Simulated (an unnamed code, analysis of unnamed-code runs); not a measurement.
## K_Ba in Ba2ZnF6 (I4/mmm), charge −1

Aim: the structure, spin and electronic states of K_Ba in Ba2ZnF6 (I4/mmm) with charge −1. The model is a cell of 54 host atoms with 1 Ba taken out and 1 K put in.

Main program and level: unnamed code; plane-wave PAW DFT, PBEsol; relaxation and single points of a defect supercell at fixed charge in a uniform background.

## Step 1: Starting point

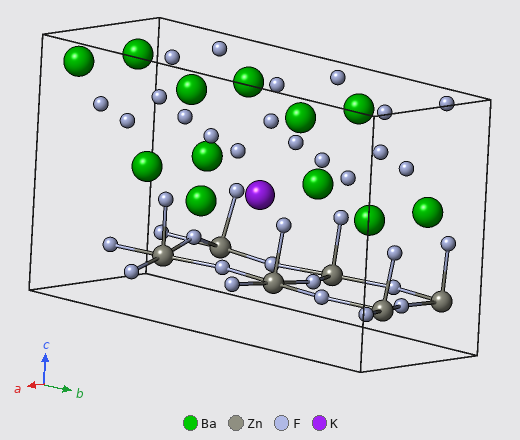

The starting structure, seen slightly off an axis (barium green, zinc grey, fluorine light blue, potassium purple). Some periodic images of atoms are drawn too.

The cell holds 54 atoms: 11 Ba, 6 Zn, 36 F and 1 K. Its edges and angles: a = 8.216 Å, b = 12.323 Å, c = 8.441 Å, α = 104.1°, β = 104.1°, γ = 90.0°. It derives from Ba2ZnF6 (space group I4/mmm). Nearest the centre at fractional (0.571, 0.385, 0.296): K38 at 0.00 Å, F34 at 2.57 Å, F43 at 2.58 Å, F17 at 2.59 Å, F44 at 2.60 Å, F36 at 2.81 Å, F13 at 2.89 Å, F42 at 2.92 Å. The cell carries charge −1.

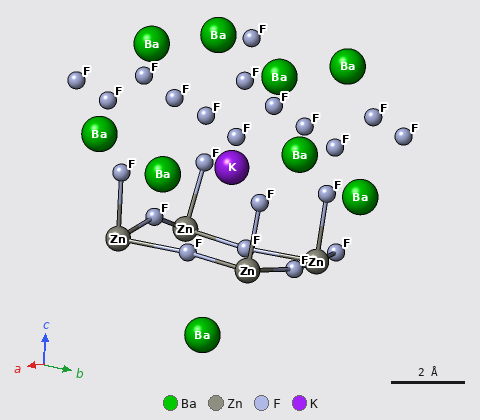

The atoms within 5 Å of the centre.

The host's dielectric constants go in as inputs: (2.72, 2.72, 2.66) for the electrons alone, (22.51, 22.51, 20.31) with the ions, from a response run on this crystal (DFPT, PBEsol) at that run's own cell.

The cell's shortest repeat is 8.2 Å. The defect is built on the structure that the defect-free cell relaxes to from random displacements, which lies below the symmetric one at these k-points.

## Step 2: Relaxation, PBEsol

Each atom starts 0.05 Å or so off its site in a random direction. Forces are taken at the zone centre alone. The cell holds 1 electron more than the neutral one, with a uniform background that keeps it neutral on the whole.

qm1.relax_smeared/input.yaml reads:

```yaml
crystal:
  lattice:
    - [0.0, -8.21559587, 0.0]
    - [12.32339381, 0.0, 0.0]
    - [-2.05389897, 2.05389897, 7.92570126]
  atoms:
    - { symbol: Ba, position: [0.42395473, 0.28272228, 0.69474323] }
    - { symbol: Ba, position: [0.07714702, 0.05167193, 0.30799799] }
    - { symbol: Zn, position: [0.25452557, 0.1666222, -0.00010647] }
    - { symbol: F, position: [0.2668996, 0.21041729, 0.23666752] }
    - { symbol: F, position: [0.22267827, 0.12136423, 0.75998073] }
    - { symbol: F, position: [0.28542775, -0.00079468, 0.00690804] }
    - { symbol: F, position: [0.12389019, 0.25236777, 0.51293648] }
    - { symbol: F, position: [0.37592177, 0.0823624, 0.49175507] }
    - { symbol: F, position: [-0.01222451, 0.15887785, -0.04889434] }
    - { symbol: Ba, position: [0.42386805, 0.61534048, 0.6966615] }
    - { symbol: Ba, position: [0.07279649, 0.38424565, 0.30552644] }
    - { symbol: Zn, position: [0.24713371, 0.50122883, -0.00195162] }
    - { symbol: F, position: [0.31161117, 0.54081328, 0.24074714] }
    - { symbol: F, position: [0.18718903, 0.46601067, 0.75567711] }
    - { symbol: F, position: [0.28476724, 0.33353257, -0.00979315] }
    - { symbol: F, position: [0.12547869, 0.58405018, 0.4977165] }
    - { symbol: F, position: [0.374047, 0.41591205, 0.49790831] }
    - { symbol: F, position: [-0.00024535, 0.46449229, 0.0005078] }
    - { symbol: Ba, position: [0.4261571, 0.94962831, 0.69704093] }
    - { symbol: Ba, position: [0.07730203, 0.71731847, 0.30222717] }
    - { symbol: Zn, position: [0.24932545, 0.83206423, 0.00174033] }
    - { symbol: F, position: [0.32202855, 0.86815471, 0.24432917] }
    - { symbol: F, position: [0.18300761, 0.79323606, 0.7589177] }
    - { symbol: F, position: [0.19318314, 0.66708574, 0.00055415] }
    - { symbol: F, position: [0.12431915, 0.91564597, 0.49929388] }
    - { symbol: F, position: [0.37666453, 0.75042183, 0.50330202] }
    - { symbol: F, position: [0.00359752, 0.87000903, 0.01275485] }
    - { symbol: Ba, position: [0.91802041, 0.28488575, 0.69845747] }
    - { symbol: Ba, position: [0.57844666, 0.04710239, 0.29926834] }
    - { symbol: Zn, position: [0.74539291, 0.16661704, -0.00031576] }
    - { symbol: F, position: [0.84782175, 0.20118279, 0.23755999] }
    - { symbol: F, position: [0.66031691, 0.13279489, 0.75895019] }
    - { symbol: F, position: [0.71318561, -0.0033177, -0.0129484] }
    - { symbol: F, position: [0.62233623, 0.24824337, 0.48638889] }
    - { symbol: F, position: [0.87673651, 0.08439743, 0.5096113] }
    - { symbol: F, position: [0.51508751, 0.17600776, 0.06031722] }
    - { symbol: Ba, position: [0.92345722, 0.61585519, 0.69486812] }
    - { symbol: K, position: [0.57067472, 0.38536594, 0.29582898] }
    - { symbol: Zn, position: [0.75174999, 0.50167545, 0.00126451] }
    - { symbol: F, position: [0.80886557, 0.54329649, 0.24400094] }
    - { symbol: F, position: [0.68837906, 0.45883582, 0.75796678] }
    - { symbol: F, position: [0.71804816, 0.33576938, 0.00638044] }
    - { symbol: F, position: [0.62283689, 0.58290754, 0.49883997] }
    - { symbol: F, position: [0.86997494, 0.41615303, 0.4977314] }
    - { symbol: F, position: [0.49993032, 0.5332278, -0.00025274] }
    - { symbol: Ba, position: [0.92763981, 0.94781225, 0.70127805] }
    - { symbol: Ba, position: [0.57672162, 0.71776247, 0.3042902] }
    - { symbol: Zn, position: [0.75234437, 0.83165452, -0.00089764] }
    - { symbol: F, position: [0.80137653, 0.87540197, 0.2416708] }
    - { symbol: F, position: [0.69923223, 0.7879788, 0.7568153] }
    - { symbol: F, position: [0.80646433, 0.66671515, 0.00248241] }
    - { symbol: F, position: [0.62995315, 0.91741003, 0.50558753] }
    - { symbol: F, position: [0.87585913, 0.75022853, 0.49913601] }
    - { symbol: F, position: [0.49869596, 0.79923431, -0.00942876] }
  host:
    repeats: [1, 1, 1]
    atoms:
      - { symbol: Ba, position: [0.42395473, 0.28272228, 0.69474323] }
      - { symbol: Ba, position: [0.07714702, 0.05167193, 0.30799799] }
      # ... 52 more atoms of the perfect host
total_charge: -1
basis:
  ecutwfc: 420
  xc_grid: 2
hamiltonian:
  xc: pbesol
  pseudopotentials: { kind: paw, paw: { folder: soft_1 }, xc_functional: pbe }
kpoints:
  mp_grid: { grid: [1, 1, 1] }
scf:
  occupations: { method: fermi_dirac, width: 0.01 }
  max_iter: 80
output:
  forces: true
  charged_corrections:
    epsilon: [2.72, 2.72, 2.66]
    static_epsilon: [22.51, 22.51, 20.31]
    defect_position: [0.570675, 0.385366, 0.295829]
relax:
  f_tol: 0.01
  max_steps: 80
  random_displacement: { amplitude: 0.05, seed: 6730 }
checkpoint:
  write: "../qm1.relax_smeared.run"
  compress: false
  write_wavefunctions: true
  write_every: 100000
```

Started as:

```sh
$ dft run input.yaml --threads 4 --pin off --max-ram 7536MiB --backend cpu --events-out ev --progress --plain --runs-dir out
```

Numbers of over 12 decimals in the logs are rounded to 6 here.

Log:

```text
[... repeated set-up lines and file paths are left out, and long positions are rounded to six places ...]
Engine: dft, aarch64-unknown-linux-gnu
Pseudopotentials: kind: paw
Pseudopotential: Ba, paw, valence charge 10, recommended cutoff 420 eV (normal), soft_1/Ba.paw
Pseudopotential: Zn, paw, valence charge 12, recommended cutoff 420 eV (normal), soft_1/Zn.paw
Pseudopotential: F, paw, valence charge 7, recommended cutoff 420 eV (normal), soft_1/F.paw
Pseudopotential: K, paw, valence charge 9, recommended cutoff 420 eV (normal), soft_1/K.paw
Functional definition: PBEsol
  exchange = pbesol_x
  correlation = pbesol_c
Crystal: 54 atoms, lattice volume = 802.430 Å³
Basis set: ecut = 420 eV, 15695 PW (Γ), exchange–correlation on 120×180×120 points (8 copies of the dense FFT grid, shifted against one another)
Bands: 276, of which v1, the nominal top of the filled ones, is band 222 counted from 1 (221 counted from 0)
Symmetry: 1 space group operations
k-points: 1
Non-local potential: Ba, projectors of the file, l = 0: 3, l = 1: 2, l = 2: 2, l = 3: 2
Non-local potential: Zn, projectors of the file, l = 0: 2, l = 1: 2, l = 2: 3, l = 3: 1
Non-local potential: F, projectors of the file, l = 0: 2, l = 1: 2, l = 2: 1
Non-local potential: K, projectors of the file, l = 0: 3, l = 1: 2, l = 2: 2
PAW form: soft (Blöchl's): semilocal exchange-correlation on the pseudo side does not see the compensation charge
PAW frozen core: Ba, regenerated for the run's functional, and the local potential with it (the file was generated under x = pbe(κ = 0.804, μ = 0.219515), c = pbe(β = 0.066725))
PAW frozen core: Zn, regenerated for the run's functional, and the local potential with it (the file was generated under x = pbe(κ = 0.804, μ = 0.219515), c = pbe(β = 0.066725))
PAW frozen core: F, regenerated for the run's functional, and the local potential with it (the file was generated under x = pbe(κ = 0.804, μ = 0.219515), c = pbe(β = 0.066725))
PAW frozen core: K, regenerated for the run's functional, and the local potential with it (the file was generated under x = pbe(κ = 0.804, μ = 0.219515), c = pbe(β = 0.066725))
PAW one-centre angular grid: Ba, 194 points (default); XC on 64 Gauss nodes
PAW one-centre angular grid: Zn, 590 points (default); XC on 64 Gauss nodes
PAW one-centre angular grid: F, 110 points (default); XC on 64 Gauss nodes
PAW one-centre angular grid: K, 110 points (default); XC on 64 Gauss nodes
Initial density: superposition of atomic densities (chi_scale 0.1, normalization cell, long waves kept (reshape's long-wave potential 0.15 eV rms))
Initial wavefunctions: pseudopotential atomic-orbital guess
Functional: x = pbesol(κ = 0.804, μ = 0.123457), c = pbesol(β = 0.046)
SCF iter   1: F=—  HF=-114638.519508 eV  |F-HF|=—  |Δ(HF+E_count)|=         —  Δρ=1.81e-1  dr2=2.15e2  ethr=3.10e-3  ⟨swp⟩=8.0  Hψ=1284  notcnv=0  defer=40
preconditioner: auto → Resta (q_TF=auto, 2.472 Å⁻¹)  ε∞=5.0  [insulator: Δε(μ)=3.291 eV  Ē_g=13.391 eV  σ=0.010 eV  W_gap=1.00  n_scr=202 (ndim 8)  ℏωp=26.9 eV  f_vac=0.000  D(μ)=0.00/eV (n_scr^D=0)  ε∞_Penn≈5.0]
SCF iter   2: F=—  HF=-114584.238631 eV  |F-HF|=—  |Δ(HF+E_count)|=    5.43e1  Δρ=5.61e-2  dr2=1.87e1  ethr=3.10e-3  ⟨swp⟩=4.0  Hψ=692  notcnv=0  defer=49
SCF iter   3: F=—  HF=-114579.585438 eV  |F-HF|=—  |Δ(HF+E_count)|=    4.65e0  Δρ=2.19e-2  dr2=6.71e0  ethr=3.10e-3  ⟨swp⟩=3.0  Hψ=463  notcnv=0  defer=49
SCF iter   4: F=—  HF=-114577.542685 eV  |F-HF|=—  |Δ(HF+E_count)|=    2.04e0  Δρ=1.22e-2  dr2=1.05e0  ethr=1.51e-3  ⟨swp⟩=4.0  Hψ=461  notcnv=0  defer=49
SCF iter   5: F=—  HF=-114577.244851 eV  |F-HF|=—  |Δ(HF+E_count)|=   2.98e-1  Δρ=3.30e-3  dr2=1.63e-1  ethr=2.36e-4  ⟨swp⟩=3.0  Hψ=464  notcnv=0  defer=50
SCF iter   6: F=—  HF=-114577.183020 eV  |F-HF|=—  |Δ(HF+E_count)|=   6.18e-2  Δρ=1.53e-3  dr2=1.56e-2  ethr=3.67e-5  ⟨swp⟩=5.0  Hψ=412  notcnv=0  defer=50
SCF iter   7: F=—  HF=-114577.185016 eV  |F-HF|=—  |Δ(HF+E_count)|=   2.00e-3  Δρ=9.58e-4  dr2=4.75e-3  ethr=3.50e-6  ⟨swp⟩=6.0  Hψ=447  notcnv=0  defer=50
SCF iter   8: F=—  HF=-114577.184814 eV  |F-HF|=—  |Δ(HF+E_count)|=   2.02e-4  Δρ=5.78e-4  dr2=1.69e-3  ethr=1.07e-6  ⟨swp⟩=2.0  Hψ=439  notcnv=0  defer=50
SCF iter   9: F=—  HF=-114577.185321 eV  |F-HF|=—  |Δ(HF+E_count)|=   5.07e-4  Δρ=1.01e-4  dr2=6.91e-5  ethr=3.82e-7  ⟨swp⟩=2.0  Hψ=530  notcnv=0  defer=50
SCF iter  10: F=—  HF=-114577.185338 eV  |F-HF|=—  |Δ(HF+E_count)|=   1.78e-5  Δρ=6.30e-5  dr2=1.81e-5  ethr=1.56e-8  ⟨swp⟩=2.0  Hψ=421  notcnv=0  defer=50
SCF iter  11: F=—  HF=-114577.185332 eV  |F-HF|=—  |Δ(HF+E_count)|=   6.48e-6  Δρ=2.40e-5  dr2=4.05e-6  ethr=4.07e-9  ⟨swp⟩=2.0  Hψ=426  notcnv=0  defer=50
SCF iter  12: F=-114577.185332 eV  HF=-114577.185332 eV  |F-HF|=1.29e-8  |Δ(HF+E_count)|=   4.05e-7  Δρ=6.92e-6  dr2=4.78e-7  ethr=5.63e-10  ⟨swp⟩=4.0  Hψ=862  notcnv=0
SCF 1 converged in 12 iterations: F = -114577.185332 eV  dr2 = 4.78e-7
  greatest PAW one-centre occupation: 0.995 electrons in one spin orbital (limit 2), on the Zn atom at site 38 (counted from 0), in its partial waves of l = 2
relax step   1: F+E_penalty+E_count = -114577.18533218 eV  Δ(F+E_penalty+E_count) = +0.000e0 eV  max|allowed force component| = 1.424e0 eV/Å  Δτ_max = 0.0000 Å  (12 SCF iters, dr2 threshold 2.50e-6 eV, accepted)
[... the SCF cycles and remarks between the steps are left out from here to the last step ...]
relax step   2: F+E_penalty+E_count = -114577.21332497 eV  Δ(F+E_penalty+E_count) = -2.799e-2 eV  max|allowed force component| = 1.383e0 eV/Å  Δτ_max = 0.1950 Å  (7 SCF iters, dr2 threshold 1.00e-4 eV, accepted)
relax step   3: F+E_penalty+E_count = -114577.80109091 eV  Δ(F+E_penalty+E_count) = -5.878e-1 eV  max|allowed force component| = 4.155e-1 eV/Å  Δτ_max = 0.2000 Å  (7 SCF iters, dr2 threshold 1.00e-4 eV, accepted)
relax step   4: F+E_penalty+E_count = -114577.91745650 eV  Δ(F+E_penalty+E_count) = -1.164e-1 eV  max|allowed force component| = 1.050e-1 eV/Å  Δτ_max = 0.1455 Å  (7 SCF iters, dr2 threshold 1.56e-5 eV, accepted)
relax step   5: F+E_penalty+E_count = -114577.92462452 eV  Δ(F+E_penalty+E_count) = -7.168e-3 eV  max|allowed force component| = 8.625e-2 eV/Å  Δτ_max = 0.0793 Å  (7 SCF iters, dr2 threshold 7.03e-7 eV, accepted)
relax step   6: F+E_penalty+E_count = -114577.92856402 eV  Δ(F+E_penalty+E_count) = -3.940e-3 eV  max|allowed force component| = 1.903e-2 eV/Å  Δτ_max = 0.0209 Å  (7 SCF iters, dr2 threshold 4.75e-7 eV, accepted)
relax step   7: F+E_penalty+E_count = -114577.93465703 eV  Δ(F+E_penalty+E_count) = -6.093e-3 eV  max|allowed force component| = 3.465e-2 eV/Å  Δτ_max = 0.1931 Å  (9 SCF iters, accepted)
relax step   8: F+E_penalty+E_count = -114577.92851992 eV  Δ(F+E_penalty+E_count) = +6.137e-3 eV  max|allowed force component| = 1.111e-1 eV/Å  Δτ_max = 0.1953 Å  (9 SCF iters, rejected (line search))
relax step   9: F+E_penalty+E_count = -114577.94002072 eV  Δ(F+E_penalty+E_count) = -5.364e-3 eV  max|allowed force component| = 4.585e-2 eV/Å  Δτ_max = 0.0977 Å  (8 SCF iters, accepted)
relax step  10: F+E_penalty+E_count = -114577.94280972 eV  Δ(F+E_penalty+E_count) = -2.789e-3 eV  max|allowed force component| = 5.147e-2 eV/Å  Δτ_max = 0.0964 Å  (7 SCF iters, dr2 threshold 2.10e-6 eV, accepted)
relax step  11: F+E_penalty+E_count = -114577.94485242 eV  Δ(F+E_penalty+E_count) = -2.043e-3 eV  max|allowed force component| = 3.205e-2 eV/Å  Δτ_max = 0.0240 Å  (6 SCF iters, dr2 threshold 2.65e-6 eV, accepted)
relax step  12: F+E_penalty+E_count = -114577.95038457 eV  Δ(F+E_penalty+E_count) = -5.532e-3 eV  max|allowed force component| = 1.981e-2 eV/Å  Δτ_max = 0.0939 Å  (8 SCF iters, dr2 threshold 3.98e-7 eV, accepted)
relax step  13: F+E_penalty+E_count = -114577.94922766 eV  Δ(F+E_penalty+E_count) = +1.157e-3 eV  max|allowed force component| = 1.105e-1 eV/Å  Δτ_max = 0.1958 Å  (9 SCF iters, dr2 threshold 1.50e-7 eV, rejected (line search))
relax step  14: F+E_penalty+E_count = -114577.95354623 eV  Δ(F+E_penalty+E_count) = -3.162e-3 eV  max|allowed force component| = 5.330e-2 eV/Å  Δτ_max = 0.0979 Å  (9 SCF iters, accepted)
relax step  15: F+E_penalty+E_count = -114577.95606766 eV  Δ(F+E_penalty+E_count) = -2.521e-3 eV  max|allowed force component| = 3.978e-2 eV/Å  Δτ_max = 0.0975 Å  (7 SCF iters, dr2 threshold 1.09e-6 eV, accepted)
relax step  16: F+E_penalty+E_count = -114577.95710400 eV  Δ(F+E_penalty+E_count) = -1.036e-3 eV  max|allowed force component| = 1.617e-2 eV/Å  Δτ_max = 0.0074 Å  (5 SCF iters, dr2 threshold 8.82e-7 eV, accepted)
relax step  17: F+E_penalty+E_count = -114577.95772238 eV  Δ(F+E_penalty+E_count) = -6.184e-4 eV  max|allowed force component| = 4.872e-3 eV/Å  Δτ_max = 0.0224 Å  (7 SCF iters, accepted)
SCF iter   1: F=—  HF=-114577.957382 eV  |F-HF|=—  |Δ(HF+E_count)|=         —  Δρ=6.30e-4  dr2=1.22e-3  ethr=2.80e-6  ⟨swp⟩=5.0  Hψ=754  notcnv=0  defer=46
SCF iter   2: F=—  HF=-114577.957006 eV  |F-HF|=—  |Δ(HF+E_count)|=   3.76e-4  Δρ=2.78e-4  dr2=2.42e-4  ethr=2.76e-7  ⟨swp⟩=2.0  Hψ=518  notcnv=0  defer=46
SCF iter   3: F=—  HF=-114577.956961 eV  |F-HF|=—  |Δ(HF+E_count)|=   4.51e-5  Δρ=4.05e-5  dr2=5.36e-6  ethr=5.44e-8  ⟨swp⟩=2.0  Hψ=438  notcnv=0  defer=46
SCF iter   4: F=—  HF=-114577.957785 eV  |F-HF|=—  |Δ(HF+E_count)|=   8.25e-4  Δρ=2.28e-5  dr2=2.43e-6  ethr=1.21e-9  ⟨swp⟩=2.0  Hψ=452  notcnv=0  defer=46
SCF iter   5: F=—  HF=-114577.957785 eV  |F-HF|=—  |Δ(HF+E_count)|=   3.95e-7  Δρ=3.49e-6  dr2=1.15e-7  ethr=5.47e-10  ⟨swp⟩=2.0  Hψ=438  notcnv=0  defer=46
SCF iter   6: F=-114577.957785 eV  HF=-114577.957785 eV  |F-HF|=3.70e-8  |Δ(HF+E_count)|=   6.35e-8  Δρ=2.74e-6  dr2=3.34e-8  ethr=2.25e-11  ⟨swp⟩=4.0  Hψ=860  notcnv=0
SCF 18 converged in 6 iterations: F = -114577.957785 eV  dr2 = 3.34e-8
relax step  18: F+E_penalty+E_count = -114577.95778506 eV  Δ(F+E_penalty+E_count) = -6.268e-5 eV  max|allowed force component| = 3.811e-3 eV/Å  Δτ_max = 0.0114 Å  (6 SCF iters, accepted)
NSCF: frozen V_eff on 1 k-points
the band table was solved once a step of the walk had ended and its energy, with any forces and stress, was formed, with the checks that follow a solve (1123 applications of the Hamiltonian). They found nothing against the state; [...]
SCF converged after 6 iterations
Free energy (F): -114577.957785 eV
Harris-Foulkes:  -114577.957785 eV  (|F-HF|=3.70e-8)
Internal energy: -114577.957785 eV  (E = F + TS)
E sigma→0 (E₀):  -114577.957785 eV
Fermi energy:    7.742539 eV
--- Per-component energies (eV) ---
  E_band       = -1016.903782
  E_kinetic    = 10017.800115
  E_local      = -37750.633379  (includes V_loc(G=0)·N_el)
  E_nonlocal   = 9184.605442
  E_hartree    = 14318.616754
  E_xc         = -5513.931610
  E_vxc        = -5433.930962  (∫ρ·V_xc dr)
  E_paw        = -75290.125577  (= ΣΔE_a)
  E_vpaw       = -5672.012739  (= ΣTr[D̂ρ^β])
  E_aug_tail   = 0.023370  (compensation charges beyond the density's cutoff)
  E_ewald      = -29552.398669
  E_core_change = 8.085769  (= ΣΔE_core)
  E_smearing   = -0.000000  (= −TS)
  E_closure    = -0.000000  (closes the sum)
  E_deformation_potential = -15.922202  (in the stress; not in F)
  Σ components = -114577.957785   (vs F -114577.957785, Δ=0.00e0)
--- Forces (eV/Å), atoms counted from 1 ---
  atom   1  Ba    -0.00113620     0.00231449    -0.00232044
  atom   2  Ba    -0.00191270     0.00059741     0.00210394
  [... 10 atoms left out ...]
  atom  13  F     -0.00029354    -0.00075369    -0.00115401
  [... 1 atom left out ...]
  atom  15  F      0.00133151     0.00025139    -0.00046630
  [... 1 atom left out ...]
  atom  17  F     -0.00191795    -0.00070475     0.00050819
  [... 16 atoms left out ...]
  atom  34  F      0.00077163     0.00158202    -0.00014172
  [... 1 atom left out ...]
  atom  36  F     -0.00085638     0.00018670     0.00107415
  [... 1 atom left out ...]
  atom  38  K     -0.00106508    -0.00191071     0.00163869
  [... 1 atom left out ...]
  atom  40  F     -0.00041091     0.00056297     0.00017973
  [... 1 atom left out ...]
  atom  42  F     -0.00036003     0.00038774     0.00093467
  atom  43  F     -0.00046349    -0.00001899     0.00048235
  atom  44  F      0.00207798     0.00180046    -0.00082317
  [... 10 atoms left out ...]
  max |Σ_I F_I| component: 3.45e-5 eV/Å
--- Charged-cell corrections in eV (Makov–Payne, q = -1.000 e, ε = [22.510, 22.510, 20.310]) ---
  F (periodic)     = -114577.957785  (uncorrected; the corrections below are reported, never added to it)
  E_corr1          = +0.096712  (monopole, q²α_M/2ε̄L, of the cell on which ε is isotropic)
  F Makov-Payne    = -114577.861073  (F + E_corr1; no measured alignment; for a localised charge, not one spread in a band: unchecked)
  no potential alignment in this run, which stands beside a crystal: run the host's input off dft write-host-input, and read the two finished runs by dft place-levels (neither reads a slab, a wire or a sheet, whose cell leaves a vacuum)
--- Band table (eV) ---
  k-point 0: bands = ["-21.0257", "-18.8356", "-18.6938", "-18.6423", [... 268 left out ...] "15.1385", "15.1468", "15.2106", "15.2620"]
--- Relaxed structure (18 steps of the walk, 16 accepted, 0 SCFs on fresh bases) ---
  F+E_penalty+E_count = -114577.95778506 eV   max|allowed force component| = 3.811e-3 eV/Å
  atoms:
    - { symbol: Ba, position: [0.427996, 0.282429, 0.690605] }
    - { symbol: Ba, position: [0.074587, 0.052587, 0.301365] }
    [... 10 atoms left out ...]
    - { symbol: F, position: [0.274467, 0.552011, 0.238904] }
    [... 1 atom left out ...]
    - { symbol: F, position: [0.209589, 0.333466, 0.007224] }
    [... 1 atom left out ...]
    - { symbol: F, position: [0.370326, 0.415340, 0.491497] }
    [... 16 atoms left out ...]
    - { symbol: F, position: [0.631785, 0.247589, 0.505361] }
    [... 1 atom left out ...]
    - { symbol: F, position: [0.501393, 0.199869, 0.004043] }
    [... 1 atom left out ...]
    - { symbol: K, position: [0.586216, 0.385380, 0.312223] }
    [... 1 atom left out ...]
    - { symbol: F, position: [0.847696, 0.543125, 0.239361] }
    [... 1 atom left out ...]
    - { symbol: F, position: [0.785469, 0.331600, -0.006157] }
    - { symbol: F, position: [0.626231, 0.588727, 0.500515] }
    - { symbol: F, position: [0.889714, 0.421092, 0.520782] }
    [... 10 atoms left out ...]
```

Wall time 2.7 min (4 threads of Arm Neoverse N1, shared host); peak memory 1.1 GiB.

(Continued in part 2 of 2.)

[Logs are printed without paths, hosts, clocks, repeated set-up lines and the standing remarks that a program may print on its own settings, such as how far it seeks lower states.]

[Hosts, paths, dates, database ids (printed as entryN), source tags and the programs' standing remarks are cut or masked in the printed files.]

[A defect's name tells the site on which it was built; relaxed atoms can leave that site.]

[For some hosts the program warned that the k-mesh of the response run may be too coarse for force constants and the static dielectric constant; such warnings are not shown here.]
